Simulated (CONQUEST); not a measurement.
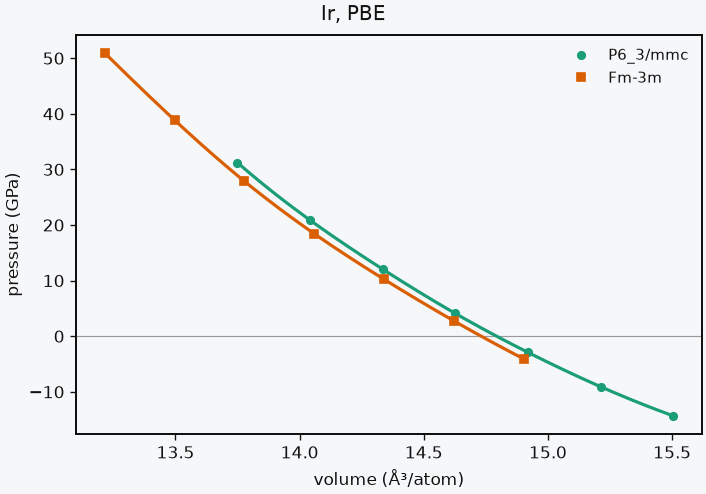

Plotted: pressure against volume, with one curve for each structure, for Ir.

Calculation (CONQUEST 1.3): DFT in numerical atomic orbitals with pseudopotentials, no spin polarisation; energies at scaled volumes of the given cell, shape and fractions fixed, counted from the fit's minimum, third-order Birch-Murnaghan fit. Level: PBE.

- occupations: Fermi–Dirac
- smearing width: 0.05 eV
- potentials: PseudoDojo NC PBE

Settings that differ: P6_3/mmc: k mesh 7×5×4; Fm-3m: k mesh 10×10×7.

Q: Order the curves by fitted equilibrium volume, smallest first.

A: Fm-3m 14.731, P6_3/mmc 14.796 Å³/atom.

Q: For P6_3/mmc: read off the course of the pressure.

A: It falls from 31.22 GPa at volume 13.75 Å³/atom to −14.32 GPa at 15.50 Å³/atom, and changes sign near 14.80 Å³/atom.

Q: For Fm-3m: what does the pressure do across the range?

A: It falls from 50.93 GPa at volume 13.22 Å³/atom to −4.07 GPa at 14.90 Å³/atom, and changes sign near 14.73 Å³/atom.

Note: shape and atomic fractions are frozen while scaling, which makes layered, chain and framework solids too stiff.

Of two timed runs behind this (PBE equation of state), the shorter needed 6.7 min of wall time and the longer 16 min, on one thread of Intel Xeon Platinum 8259CL (Skylake/Cascade Lake) or Intel Xeon Platinum 8488C (Sapphire Rapids). The hosts were shared with other jobs.
